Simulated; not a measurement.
# Single-point calculation, with input and output: MnH2O2

The run: single-point calculation of MnH2O2 (P-3m1, 10 atoms in the cell). Method and program: DFT PBE, scalar-relativistic, plane waves, PAW, spin-polarised.

The structure derives from an entry of the Crystallography Open Database. It belongs to a series of runs on one base structure; here: antiferromagnetic, doubled cell, propagation vector (0, 1/2, 0). Figures and captions count atoms from 1; the log counts them from 0 in places.

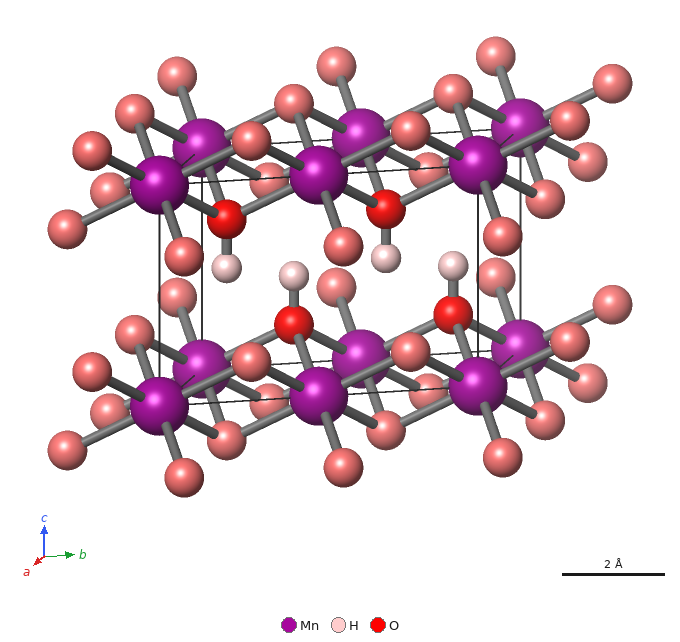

Fig. 1: The input geometry (ball-and-stick view of the cell of the calculation, seen slightly off an axis; neighbours outside the cell are drawn fainter). An atom can appear more than once, as a periodic image.

Input file
```yaml
crystal:
  lattice:
    - [3.2499988905, 0.0, 0.0]
    - [-3.2499988904, 5.6291632029, 0.0]
    - [0.0, 0.0, 4.48]
  atoms:
    - { symbol: Mn, position: [0.0, 0.0, 0.0], spin: 4.0 }
    - { symbol: H, position: [0.3333333333, 0.3333333333, 0.446] }
    - { symbol: H, position: [0.6666666667, 0.1666666667, 0.554] }
    - { symbol: O, position: [0.3333333333, 0.3333333333, 0.226] }
    - { symbol: O, position: [0.6666666667, 0.1666666667, 0.774] }
    - { symbol: Mn, position: [0.0, 0.5, 0.0], spin: -4.0 }
    - { symbol: H, position: [0.3333333333, 0.8333333333, 0.446] }
    - { symbol: H, position: [0.6666666667, 0.6666666667, 0.554] }
    - { symbol: O, position: [0.3333333333, 0.8333333333, 0.226] }
    - { symbol: O, position: [0.6666666667, 0.6666666667, 0.774] }
basis:
  ecutwfc: 420
kpoints:
  mp_grid: { grid: [12, 6, 8] }
hamiltonian:
  xc: pbe
scf:
  occupations: { method: gaussian, width: 0.01 }
  lower_state_search: "off"
output:
  forces: true
  stress: true
  eigenvalues: true
  populations: true
magnetization:
  spin_polarized: true
```

Run on 1 thread of Intel Xeon @ 2.60GHz (Ice Lake), 24 GiB of memory available, shared host.

Command:
```bash
dft run input.yaml --threads 1 --pin off --max-ram 2560MiB --backend cpu --events-out ev --progress --plain --runs-dir out
```

Log
```
Engine: dft, x86_64-unknown-linux-gnu
Pseudopotentials: kind: paw
Pseudopotential: Mn, paw, valence charge 15, recommended cutoff 420 eV (normal), Mn.paw
Pseudopotential: H, paw, valence charge 1, recommended cutoff 420 eV (normal), H.paw
Pseudopotential: O, paw, valence charge 6, recommended cutoff 420 eV (normal), O.paw
Functional definition: PBE
  parameter kappa = 0.804
  parameter beta = 0.06672455060314922
  exchange = pbe_x(kappa = kappa, mu = beta*pi^2/3)
  correlation = pbe_c(beta = beta)
Crystal: 10 atoms, lattice volume = 81.961 Å³
Basis set: ecut = 420 eV, 1607 PW (Γ), exchange–correlation on 48×90×60 points (8 copies of the dense FFT grid, shifted against one another)
Bands: 43, of which v1, the nominal top of the filled ones, is band 29 counted from 1 (28 counted from 0)
Symmetry: 4 space group operations
Space group: P2/m (ITA 10), of the structure as read, at distance tolerance 4.3e-5 Å
Magnetic group: BNS 10.49 (UNI 56), of the structure as read, at distance tolerance 4.3e-5 Å
k-points: 176 of 576
Non-local potential: Mn, projectors of the file, l = 0: 3, l = 1: 2, l = 2: 3, l = 3: 1
Non-local potential: H, projectors of the file, l = 0: 2, l = 1: 1
Non-local potential: O, projectors of the file, l = 0: 2, l = 1: 2, l = 2: 1
PAW form: soft (Blöchl's): semilocal exchange-correlation on the pseudo side does not see the compensation charge
PAW one-centre angular grid: Mn, 590 points (default); XC on 64 Gauss nodes
PAW one-centre angular grid: H, 110 points (default); XC on 64 Gauss nodes
PAW one-centre angular grid: O, 110 points (default); XC on 64 Gauss nodes
Initial density: superposition of atomic densities (chi_scale 0.1, normalization cell, long waves kept (reshape's long-wave potential 0.10 eV rms))
Starting moments: Σ|m| = 8 μB on 2 of 10 sites
Starting magnetic order: antiferromagnet; a translation exchanges its spin sublattices: spin-degenerate at every k-point
Initial wavefunctions: pseudopotential atomic-orbital guess
Functional: x = pbe(κ = 0.804, μ = 0.2195149727645171), c = pbe(β = 0.06672455060314922)
the translation (0, 0.5, 0) carries every atom to within crystal.symmetry.tolerance of an atom of its element with the starting moment reversed, but both spin channels are solved: the dense FFT box has an odd point count along it
SCF iter   1: F=—  HF=-10150.192789 eV  |F-HF|=—  |Δ(HF+E_count)|=         —  Δρ=2.94e-1 (↑2.94e-1 ↓2.94e-1)  dr2=2.49e2  dr2_m=1.27e1  M=-0.000 μB ∫|m|=3.188 μB  β_m=0.30  ethr=3.10e-3  ⟨swp⟩=5.8  Hψ=58516  notcnv=0  defer=146
preconditioner: auto → Kerker (q_TF=auto, 2.576 Å⁻¹)  [metal: Δε(μ)=0.005 eV  Ē_g=13.494 eV  σ=0.010 eV  W_gap=0.29  n_scr=20 (ndim 8)  ℏωp=26.6 eV  f_vac=0.000  D(μ)=6.39/eV (n_scr^D=72)]
spin=Collinear: Kerker preconditioning applied to the charge; magnetization (m = ρ↑ − ρ↓) channel mixes plain (no charge-response kernel on spin).
SCF iter   2: F=—  HF=-10136.224555 eV  |F-HF|=—  |Δ(HF+E_count)|=    1.40e1  Δρ=9.34e-2 (↑9.34e-2 ↓9.34e-2)  dr2=1.71e1  dr2_m=1.87e0  M=0.000 μB ∫|m|=9.441 μB  β_m=0.30  ethr=3.10e-3  ⟨swp⟩=4.0  Hψ=36984  notcnv=0  defer=2556
Mixer restart at iter 2: flushing history
preconditioner: auto → Resta (q_TF=auto, 2.576 Å⁻¹)  ε∞=4.4  [insulator: Δε(μ)=0.840 eV  Ē_g=14.515 eV  σ=0.010 eV  W_gap=1.00  n_scr=20 (ndim 8)  ℏωp=26.6 eV  f_vac=0.000  D(μ)=0.00/eV (n_scr^D=0)  ε∞_Penn≈4.4]
spin=Collinear: Resta preconditioning applied to the charge; magnetization (m = ρ↑ − ρ↓) channel mixes plain (no charge-response kernel on spin).
spin-set hold released at iteration 2 (the charge has settled, or the pull on large starting moments outlasts its swing): the magnetisation degrees of freedom join the quasi-Newton model from the next iteration; the mixer history was flushed
SCF iter   3: F=—  HF=-10132.298454 eV  |F-HF|=—  |Δ(HF+E_count)|=    3.93e0  Δρ=5.17e-2 (↑5.17e-2 ↓5.17e-2)  dr2=4.17e0  dr2_m=1.19e0  M=0.000 μB ∫|m|=9.371 μB  β_m=0.43  ethr=3.10e-3  ⟨swp⟩=3.0  Hψ=31604  notcnv=0  defer=2830
SCF iter   4: F=—  HF=-10131.619732 eV  |F-HF|=—  |Δ(HF+E_count)|=   6.79e-1  Δρ=2.16e-2 (↑2.16e-2 ↓2.16e-2)  dr2=6.48e-1  dr2_m=2.08e-1  M=0.000 μB ∫|m|=9.389 μB  β_m=0.61  ethr=3.10e-3  ⟨swp⟩=2.8  Hψ=26825  notcnv=0  defer=2762
SCF iter   5: F=—  HF=-10131.675736 eV  |F-HF|=—  |Δ(HF+E_count)|=   5.60e-2  Δρ=3.60e-3 (↑3.60e-3 ↓3.60e-3)  dr2=3.86e-2  dr2_m=1.01e-3  M=0.000 μB ∫|m|=9.450 μB  β_m=0.76  ethr=1.12e-3  ⟨swp⟩=3.2  Hψ=22239  notcnv=0  defer=2762
SCF iter   6: F=—  HF=-10131.686231 eV  |F-HF|=—  |Δ(HF+E_count)|=   1.05e-2  Δρ=2.02e-3 (↑2.02e-3 ↓2.01e-3)  dr2=5.41e-3  dr2_m=8.87e-4  M=0.000 μB ∫|m|=9.449 μB  β_m=0.73  ethr=6.66e-5  ⟨swp⟩=2.6  Hψ=26102  notcnv=0  defer=2586
SCF iter   7: F=—  HF=-10131.687756 eV  |F-HF|=—  |Δ(HF+E_count)|=   1.53e-3  Δρ=5.34e-4 (↑5.34e-4 ↓5.32e-4)  dr2=8.96e-4  dr2_m=5.77e-6  M=0.000 μB ∫|m|=9.451 μB  β_m=0.87  ethr=9.33e-6  ⟨swp⟩=3.0  Hψ=27304  notcnv=0  defer=2586
SCF iter   8: F=—  HF=-10131.688485 eV  |F-HF|=—  |Δ(HF+E_count)|=   7.29e-4  Δρ=1.76e-4 (↑1.76e-4 ↓1.67e-4)  dr2=8.36e-5  dr2_m=4.76e-6  M=0.000 μB ∫|m|=9.451 μB  β_m=0.93  ethr=1.55e-6  ⟨swp⟩=2.2  Hψ=20913  notcnv=0  defer=2586
SCF iter   9: F=—  HF=-10131.688541 eV  |F-HF|=—  |Δ(HF+E_count)|=   5.62e-5  Δρ=8.16e-5 (↑6.97e-5 ↓8.16e-5)  dr2=1.35e-5  dr2_m=2.87e-7  M=0.000 μB ∫|m|=9.451 μB  β_m=0.84  ethr=1.44e-7  ⟨swp⟩=2.0  Hψ=22757  notcnv=0  defer=2586
SCF iter  10: F=—  HF=-10131.688543 eV  |F-HF|=—  |Δ(HF+E_count)|=   1.49e-6  Δρ=3.02e-5 (↑3.02e-5 ↓2.62e-5)  dr2=2.14e-6  dr2_m=2.66e-8  M=0.000 μB ∫|m|=9.451 μB  β_m=0.83  ethr=2.33e-8  ⟨swp⟩=2.0  Hψ=19860  notcnv=0  defer=2586
SCF iter  11: F=—  HF=-10131.688544 eV  |F-HF|=—  |Δ(HF+E_count)|=   1.19e-6  Δρ=8.03e-6 (↑8.03e-6 ↓6.10e-6)  dr2=1.67e-7  dr2_m=3.20e-9  M=0.000 μB ∫|m|=9.451 μB  β_m=0.92  ethr=3.68e-9  ⟨swp⟩=2.0  Hψ=18465  notcnv=0  defer=2586
SCF iter  12: F=—  HF=-10131.688544 eV  |F-HF|=—  |Δ(HF+E_count)|=   2.77e-7  Δρ=8.32e-6 (↑7.78e-6 ↓8.32e-6)  dr2=1.38e-7  dr2_m=7.98e-9  M=0.000 μB ∫|m|=9.451 μB  β_m=0.92  ethr=1.72e-10  ⟨swp⟩=11.3  Hψ=82949  notcnv=0
SCF iter  13: F=-10131.688544 eV  HF=-10131.688544 eV  |F-HF|=5.09e-11  |Δ(HF+E_count)|=   2.50e-8  Δρ=1.33e-6 (↑6.93e-7 ↓1.33e-6)  dr2=2.04e-9  dr2_m=2.05e-10  M=0.000 μB ∫|m|=9.451 μB  ethr=1.72e-10  ⟨swp⟩=3.0  Hψ=50766  notcnv=0
SCF 1 converged in 13 iterations: F = -10131.688544 eV  dr2 = 2.04e-9
  greatest PAW one-centre occupation: 1.004 electrons in one spin orbital (limit 2), on the Mn atom at site 0 (counted from 0), in its partial waves of l = 1
```

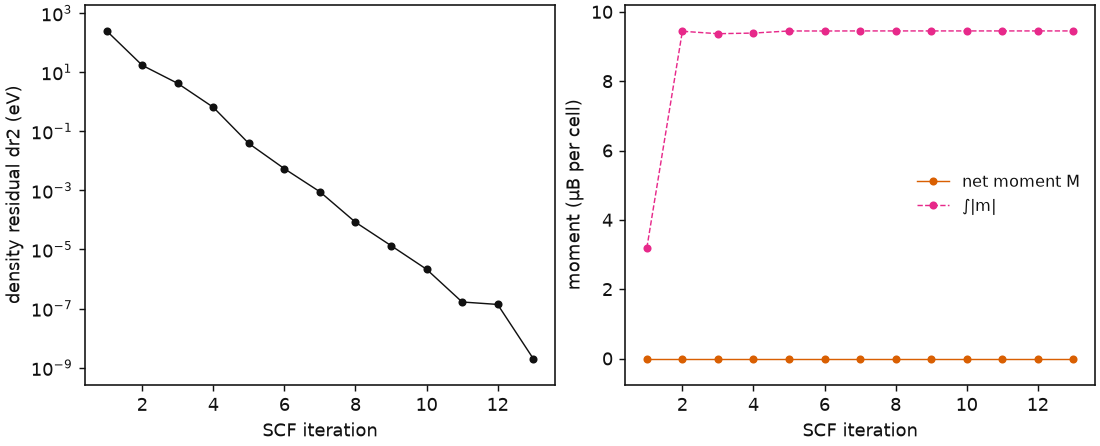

Fig. 2: Convergence of the self-consistent field: density residual dr2 and magnetic moment against the SCF iteration. The residual falls at every step. The net moment stays at 0.0 μB per cell.

```
SCF converged after 13 iterations
Magnetization: 0.0000 μB (29.0000 up, 29.0000 down)
Absolute magnetization: 9.4532 μB (∫|ρ↑−ρ↓|, with the PAW one-centre terms)
Spin contamination: 4.9280 ħ² per cell (⟨S²⟩ above its minimum at these occupations)
Per-site moments (μB) at R_I (Å): [(4.0772704901454695, 0.8795005626037191), (-0.0014051287737679432, 0.40656000000000014), (0.0014051581629532719, 0.4065599999999999), (-0.014235875308360546, 0.40656000000000014), (0.014235715684578378, 0.4065599999999999), (-4.077272021039354, 0.8795005626037191), (0.0014051581629532755, 0.40656000000000014), (-0.0014051287737680202, 0.4065599999999999), (0.014235715684578393, 0.40656000000000014), (-0.01423587530836058, 0.4065599999999999)]
Free energy (F): -10131.688544 eV
Harris-Foulkes:  -10131.688544 eV  (|F-HF|=5.09e-11)
Internal energy: -10131.688544 eV  (E = F + TS)
E sigma→0 (E₀):  -10131.688544 eV
Fermi energy:    9.190311 eV
--- Per-component energies (eV) ---
  E_band       = -708.778957
  E_kinetic    = 1360.093862
  E_local      = -6661.834566  (includes V_loc(G=0)·N_el)
  E_nonlocal   = 710.853599
  E_hartree    = 2679.028167
  E_xc         = -552.699954
  E_vxc        = -706.325236  (∫ρ·V_xc dr)
  E_paw        = -3252.961125  (= ΣΔE_a)
  E_vpaw       = -769.625268  (= ΣTr[D̂ρ^β])
  E_aug_tail   = 0.005166  (compensation charges beyond the density's cutoff)
  E_ewald      = -4414.173694
  E_smearing   = -0.000000  (= −TS)
  E_closure    = -0.000000  (closes the sum)
  Σ components = -10131.688544   (vs F -10131.688544, Δ=0.00e0)
--- Forces (eV/Å), atoms counted from 1 ---
  atom   1  Mn     0.00000000     0.00000000    -0.00000000
  atom   2  H      0.00000000     0.00783758    -0.47043753
  atom   3  H     -0.00000000    -0.00783692     0.47042932
  atom   4  O      0.00000000     0.00941989     1.28580959
  atom   5  O     -0.00000000    -0.00942096    -1.28579895
  atom   6  Mn    -0.00000000     0.00000000    -0.00000000
  atom   7  H      0.00000000     0.00783692    -0.47042932
  atom   8  H     -0.00000000    -0.00783758     0.47043753
  atom   9  O      0.00000000     0.00942096     1.28579895
  atom  10  O     -0.00000000    -0.00941989    -1.28580959
  max |Σ_I F_I| component: 0.00e0 eV/Å
--- Stress (GPa, compression-positive) ---
       11.879914      -0.000000       0.000000
       -0.000000      11.700361       0.174723
        0.000000       0.174723       6.783740
  P = ⅓ Tr σ = 10.1213 GPa (101.213 kbar)
--- Band table (eV; the first three rows and the last of 352) ---
  k-point 0 ↑: bands = ["-72.3520", "-67.4431", "-41.1798", "-41.1129", "-41.0954", "-36.3956", "-36.2887", "-36.2812", "-12.9195", "-12.1114", "-11.8285", "-11.5069", "-1.5136", "0.0764", "0.5892", "1.8434", "2.1538", "3.0227", "3.1753", "3.3826", "3.8132", "3.9938", "5.1367", "5.1379", "6.3577", "6.7873", "6.8382", "8.4429", "8.7635", "9.5420", "10.3702", "10.9901", "11.1744", "12.2694", "12.4422", "13.2050", "13.5932", "15.3400", "16.5095", "18.4776", "19.6975", "19.7118", "20.8271"]
  k-point 1 ↑: bands = ["-72.3520", "-67.4431", "-41.1799", "-41.1129", "-41.0954", "-36.3957", "-36.2887", "-36.2812", "-12.8740", "-12.1060", "-11.8302", "-11.5694", "-1.4030", "-0.0232", "0.4901", "1.9698", "2.0168", "3.0281", "3.1789", "3.4702", "3.7793", "4.0494", "5.1052", "5.1067", "6.3686", "6.7837", "6.8347", "8.4624", "8.7620", "9.7625", "10.3941", "10.9793", "11.1699", "12.2733", "12.4450", "13.3500", "13.6486", "15.2447", "16.4898", "18.1433", "19.0232", "20.1718", "21.0875"]
  k-point 2 ↑: bands = ["-72.3520", "-67.4431", "-41.1799", "-41.1129", "-41.0954", "-36.3958", "-36.2887", "-36.2812", "-12.7424", "-12.0928", "-11.8349", "-11.7410", "-1.0909", "-0.2066", "0.2640", "1.5007", "2.3976", "3.0384", "3.2144", "3.6163", "3.7434", "4.1416", "5.0278", "5.0299", "6.3956", "6.7752", "6.8263", "8.5045", "8.7569", "10.2654", "10.5099", "10.9835", "11.1590", "12.2822", "12.4532", "13.6365", "13.8364", "14.9707", "16.4903", "17.6172", "18.5444", "19.6257", "20.6572"]
  k-point 175 ↓: bands = ["-72.3507", "-67.4413", "-41.1772", "-41.1210", "-41.1103", "-36.3918", "-36.3157", "-36.2847", "-12.0579", "-12.0050", "-11.9137", "-11.8610", "-0.1899", "-0.1443", "-0.1318", "-0.0713", "2.9287", "3.2684", "3.3734", "3.4283", "3.5898", "3.6752", "3.7490", "3.8832", "6.5300", "6.9214", "6.9383", "8.2576", "8.6075", "10.7808", "10.8756", "11.3135", "11.9641", "12.3422", "14.1272", "14.1814", "15.5370", "15.7350", "16.1603", "16.4725", "16.8845", "17.5497", "19.2300"]
--- Löwdin populations: 10 sites ---
  site symbol       q [e]    m [muB]
     0     Mn     13.7545     4.5880
     1      H      0.6537     0.0029
     2      H      0.6537    -0.0029
     3      O      6.8762    -0.0443
     4      O      6.8762     0.0443
     5     Mn     13.7545    -4.5880
     6      H      0.6537    -0.0029
     7      H      0.6537     0.0029
     8      O      6.8762     0.0443
     9      O      6.8762    -0.0443
  spilling = 0.006402 (of n_electrons = 58.000000)
```

File populations.tsv
```
# site	symbol	l	j	q_up	q_dn
# orbitals = lowdin
# n_electrons = 58.000000
# spilling = 0.006402
0	Mn	0_3S	-	0.999703	0.999735
0	Mn	0_4S	-	0.224058	0.192652
0	Mn	1_3P	-	2.998653	2.998303
0	Mn	2_3D	-	4.948842	0.392535
1	H	0_1S	-	0.328310	0.325382
2	H	0_1S	-	0.325382	0.328310
3	O	0_2S	-	0.858045	0.866992
3	O	1_2P	-	2.557924	2.593283
4	O	0_2S	-	0.866992	0.858044
4	O	1_2P	-	2.593282	2.557924
5	Mn	0_3S	-	0.999735	0.999703
5	Mn	0_4S	-	0.192652	0.224058
5	Mn	1_3P	-	2.998303	2.998653
5	Mn	2_3D	-	0.392537	4.948843
6	H	0_1S	-	0.325382	0.328310
7	H	0_1S	-	0.328310	0.325382
8	O	0_2S	-	0.866992	0.858044
8	O	1_2P	-	2.593282	2.557924
9	O	0_2S	-	0.858045	0.866992
9	O	1_2P	-	2.557924	2.593283
```

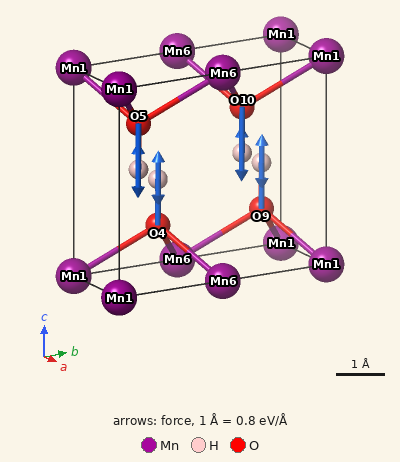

Fig. 3: Forces on the atoms as blue arrows (ball-and-stick view of the cell of the calculation, seen slightly off an axis; atoms are numbered from 1 in the order of the input). The largest act on all 4 O atoms (1.29 eV/Å); all 4 H atoms (0.47 eV/Å). The geometry is not a stationary point of this energy.

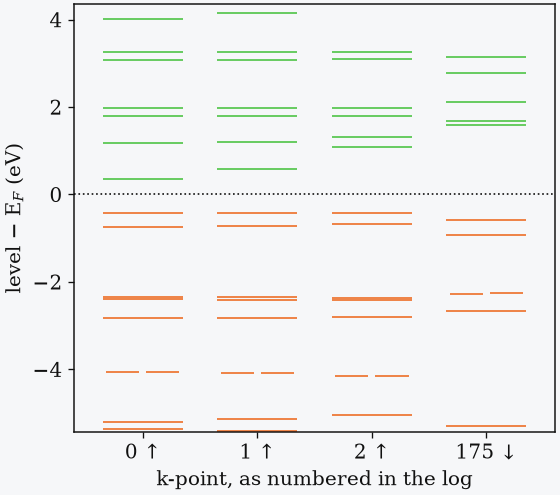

Fig. 4: Kohn–Sham levels near the Fermi level (dotted) at the few k-points that the log prints; levels within 0.02 eV of each other stand side by side. Among these points the highest filled and lowest empty levels are 0.78 eV apart; the gap on the full mesh, 0.70 eV, has an edge at a point that isn't printed.

Results in brief

| quantity | value |
| --- | --- |
| outcome | converged |
| space group (tolerance 0.01 Å) | P-3m1 (164) |
| electrons treated | 58 |
| free energy | −10131.6885 eV |
| Fermi energy | 9.190 eV |
| gap on the k-point mesh | 0.70 eV |
| net moment of the cell | 0.00 μB |
| integrated absolute moment | 9.45 μB |
| pressure | 10.12 GPa |
| largest force (length of the vector) | 1.286 eV/Å |
| wall time | 77 s |
| peak memory | 1 GiB |

Remarks

Semilocal DFT without U tends to delocalise the d electrons of such compounds and to underestimate the gap. The cell is under a pressure of 10.1 GPa at this level, so it is not at its equilibrium volume.
